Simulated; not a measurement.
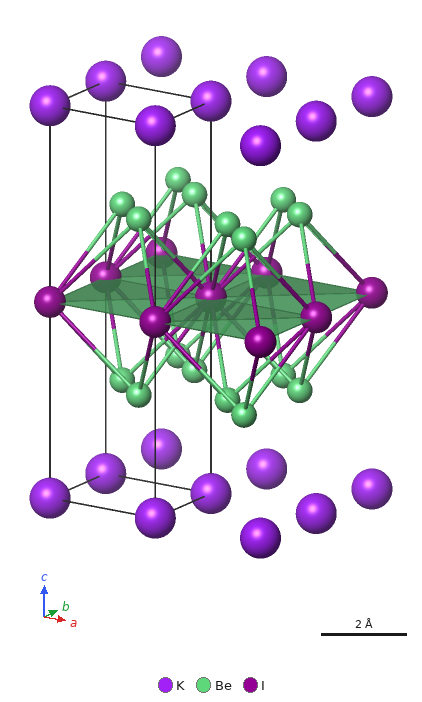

The structure (polyhedral view of the cell of the calculation, repeated 2 × 2 × 1, seen slightly off an axis; polyhedra are completed across the faces of the cell).

# Single-point calculation, with input and output: KBe4I

- system: KBe4I (P6/mmm, 6 atoms in the cell)
- method: DFT, PBE, plane waves, PAW, no spin polarisation

The structure was made by a generator, so it may or may not be a known phase.

## What the program printed
```
Engine: dft, x86_64-unknown-linux-gnu
Pseudopotentials: kind: paw
Pseudopotential: K, paw, valence charge 9, recommended cutoff 420 eV (normal), K.paw
Pseudopotential: Be, paw, valence charge 2, recommended cutoff 420 eV (normal), Be.paw
Pseudopotential: I, paw, valence charge 17, recommended cutoff 420 eV (normal), I.paw
Functional definition: PBE
  parameter kappa = 0.804
  parameter beta = 0.06672455060314922
  exchange = pbe_x(kappa = kappa, mu = beta*pi^2/3)
  correlation = pbe_c(beta = beta)
Crystal: 6 atoms, lattice volume = 121.863 Å³
Basis set: ecut = 420 eV, 2407 PW (Γ), exchange–correlation on 54×54×128 points (8 copies of the dense FFT grid, shifted against one another)
Bands: 23, of which v1, the nominal top of the filled ones, is band 17 counted from 1 (16 counted from 0)
Symmetry: 24 space group operations
Space group: P6/mmm (ITA 191), of the structure as read, at distance tolerance 5.0e-5 Å
k-points: 57 of 576
Non-local potential: K, projectors of the file, l = 0: 3, l = 1: 2, l = 2: 2
Non-local potential: Be, projectors of the file, l = 0: 2, l = 1: 2, l = 2: 1
Non-local potential: I, projectors of the file, l = 0: 2, l = 1: 2, l = 2: 2, l = 3: 2
PAW form: soft (Blöchl's): semilocal exchange-correlation on the pseudo side does not see the compensation charge
PAW one-centre angular grid: K, 110 points (default); XC on 64 Gauss nodes
PAW one-centre angular grid: Be, 110 points (default); XC on 64 Gauss nodes
PAW one-centre angular grid: I, 590 points (default); XC on 64 Gauss nodes
Initial density: superposition of atomic densities (neutral atoms: chi_scale 0, normalization atom), corrected by the library's trained network
Initial wavefunctions: pseudopotential atomic-orbital guess
Functional: x = pbe(κ = 0.804, μ = 0.2195149727645171), c = pbe(β = 0.06672455060314922)
SCF iter   1: F=—  HF=-9416.296716 eV  |F-HF|=—  |Δ(HF+E_count)|=         —  Δρ=2.50e-3  dr2=2.52e-2  ethr=1.77e-3  ⟨swp⟩=11.6  Hψ=8114  notcnv=0
preconditioner: auto → Resta (q_TF=auto, 2.205 Å⁻¹)  ε∞=3.9  [insulator: Δε(μ)=0.019 eV  Ē_g=9.282 eV  σ=0.001 eV  W_gap=0.50  n_scr=24 (ndim 8)  ℏωp=15.8 eV  f_vac=0.000  D(μ)=5.21/eV (n_scr^D=50)  ε∞_Penn≈3.9]
SCF iter   2: F=—  HF=-9416.292681 eV  |F-HF|=—  |Δ(HF+E_count)|=   4.04e-3  Δρ=1.18e-3  dr2=2.80e-3  ethr=7.42e-5  ⟨swp⟩=2.3  Hψ=2492  notcnv=0  defer=88
SCF iter   3: F=—  HF=-9416.292663 eV  |F-HF|=—  |Δ(HF+E_count)|=   1.70e-5  Δρ=3.55e-4  dr2=1.91e-4  ethr=8.23e-6  ⟨swp⟩=2.3  Hψ=1976  notcnv=0  defer=89
SCF iter   4: F=—  HF=-9416.292747 eV  |F-HF|=—  |Δ(HF+E_count)|=   8.34e-5  Δρ=9.85e-5  dr2=1.59e-5  ethr=5.62e-7  ⟨swp⟩=2.8  Hψ=2081  notcnv=0  defer=89
SCF iter   5: F=—  HF=-9416.292753 eV  |F-HF|=—  |Δ(HF+E_count)|=   6.02e-6  Δρ=2.12e-5  dr2=7.92e-7  ethr=4.67e-8  ⟨swp⟩=2.2  Hψ=1893  notcnv=0  defer=89
SCF iter   6: F=-9416.292754 eV  HF=-9416.292754 eV  |F-HF|=3.17e-8  |Δ(HF+E_count)|=   1.01e-6  Δρ=4.60e-6  dr2=6.55e-8  ethr=2.94e-10  ⟨swp⟩=10.2  Hψ=6424  notcnv=0
SCF 1 converged in 6 iterations: F = -9416.292754 eV  dr2 = 6.55e-8
  greatest PAW one-centre occupation: 0.999 electrons in one spin orbital (limit 2), on the I atom at site 5 (counted from 0), in its partial waves of l = 2
```

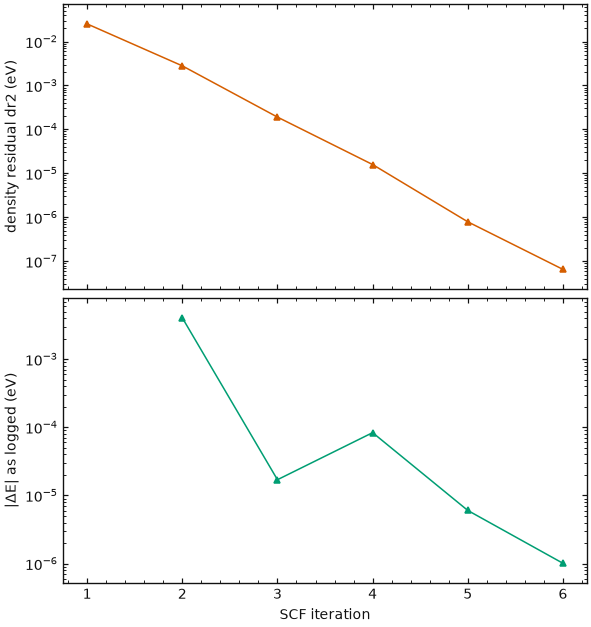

Convergence of the self-consistent field: density residual dr2 and size of the energy change against the SCF iteration. The residual falls at every step.

```
SCF converged after 6 iterations
Free energy (F): -9416.292754 eV
Harris-Foulkes:  -9416.292754 eV  (|F-HF|=3.17e-8)
Internal energy: -9416.292725 eV  (E = F + TS)
E sigma→0 (E₀):  -9416.292740 eV
Entropy (-TS):   -0.000029 eV (-0.005 meV/atom)
Fermi energy:    5.836640 eV
--- Per-component energies (eV) ---
  E_band       = -491.440417
  E_kinetic    = 507.697096
  E_local      = -3170.724064  (includes V_loc(G=0)·N_el)
  E_nonlocal   = -57.640437
  E_hartree    = 1521.612286
  E_xc         = -334.472934
  E_vxc        = -366.533398  (∫ρ·V_xc dr)
  E_paw        = -5834.252126  (= ΣΔE_a)
  E_vpaw       = -447.457695  (= ΣTr[D̂ρ^β])
  E_aug_tail   = -0.000042  (compensation charges beyond the density's cutoff)
  E_ewald      = -2048.512505
  E_smearing   = -0.000029  (= −TS)
  E_closure    = -0.000000  (closes the sum)
  Σ components = -9416.292754   (vs F -9416.292754, Δ=0.00e0)
--- Forces (eV/Å), atoms counted from 1 ---
  atom   1  K     -0.00000000     0.00000000     0.00000000
  atom   2  Be     0.00000000    -0.00000000    -0.00412242
  atom   3  Be     0.00000000    -0.00000000     0.00412242
  atom   4  Be     0.00000000     0.00000000    -0.00412242
  atom   5  Be     0.00000000     0.00000000     0.00412242
  atom   6  I     -0.00000000     0.00000000     0.00000000
  max |Σ_I F_I| component: 6.48e-17 eV/Å
--- Stress (GPa, compression-positive) ---
       -0.052745       0.000000       0.000000
        0.000000      -0.052745       0.000000
        0.000000       0.000000      -0.010414
  P = ⅓ Tr σ = -0.0386 GPa (-0.386 kbar)
--- Band table (eV; the first three rows and the last of 57) ---
  k-point 0: bands = ["-40.8736", "-40.8509", "-40.8509", "-40.8076", "-40.8076", "-24.9873", "-8.9977", "-8.4529", "-8.3951", "-8.3951", "-1.4044", "0.6962", "3.4322", "3.5233", "3.5233", "5.1188", "7.3380", "7.3380", "7.7227", "7.7227", "8.4387", "9.0906", "10.6988"]
  k-point 1: bands = ["-40.8736", "-40.8509", "-40.8509", "-40.8076", "-40.8076", "-24.9873", "-9.0000", "-8.4496", "-8.3951", "-8.3951", "-1.4490", "0.8872", "2.9890", "3.5230", "3.5230", "5.6410", "7.3657", "7.3657", "7.6841", "7.6841", "7.9887", "9.4805", "10.8154"]
  k-point 2: bands = ["-40.8736", "-40.8509", "-40.8509", "-40.8076", "-40.8076", "-24.9873", "-9.0023", "-8.4462", "-8.3951", "-8.3951", "-1.4903", "1.1282", "2.5833", "3.5227", "3.5227", "6.1917", "7.4018", "7.4018", "7.5251", "7.6373", "7.6373", "9.9200", "10.5894"]
  k-point 56: bands = ["-40.8723", "-40.8515", "-40.8515", "-40.8061", "-40.8061", "-24.9486", "-8.6376", "-8.6376", "-8.3680", "-7.9983", "-0.1540", "-0.1540", "0.9159", "2.9810", "2.9810", "4.4947", "4.4947", "4.7093", "6.5478", "7.2364", "7.2364", "9.5180", "9.5180"]
```

This output came from the following input.

## The input
```yaml
crystal:
  lattice:
    - [3.8680174956, 0.0, 0.0]
    - [-1.9340087478, 3.3498014134, 0.0]
    - [0.0, 0.0, 9.4051034513]
  atoms:
    - { symbol: K, position: [0.0, 0.0, 0.0] }
    - { symbol: Be, position: [0.3333333333, 0.6666666667, 0.7239903984] }
    - { symbol: Be, position: [0.3333333333, 0.6666666667, 0.2760096016] }
    - { symbol: Be, position: [0.6666666667, 0.3333333333, 0.7239903984] }
    - { symbol: Be, position: [0.6666666667, 0.3333333333, 0.2760096016] }
    - { symbol: I, position: [0.0, 0.0, 0.5] }
basis:
  ecutwfc: 420
kpoints:
  mp_grid: { grid: [12, 12, 4] }
hamiltonian:
  xc: pbe
scf:
  occupations: { method: fermi_dirac, width: 0.001 }
output:
  forces: true
  eigenvalues: true
  stress: true
```

Run as:
```bash
dft run input.yaml --threads 1 --pin off --max-ram 2560MiB --backend cpu --events-out ev --progress --plain --runs-dir out
```

## Summary

| quantity | value |
| --- | --- |
| outcome | converged |
| space group (tolerance 0.01 Å) | P6/mmm (191) |
| electrons treated | 34 |
| free energy | −9416.2928 eV |
| Fermi energy | 5.837 eV |
| gap on the k-point mesh | none (metallic) |
| pressure | −0.04 GPa |
| largest force (length of the vector) | 0.004 eV/Å |
| hardware | 1 thread of AMD EPYC (Zen 5), 16 GiB of memory available, shared host |
| wall time | 2.3 s |
| peak memory | 0.5 GiB |

## Remarks

Settings chosen away from the usual ones: scf.occupations.method set to fermi_dirac (from gaussian); scf.occupations.width set to 0.001 (from 0.1).
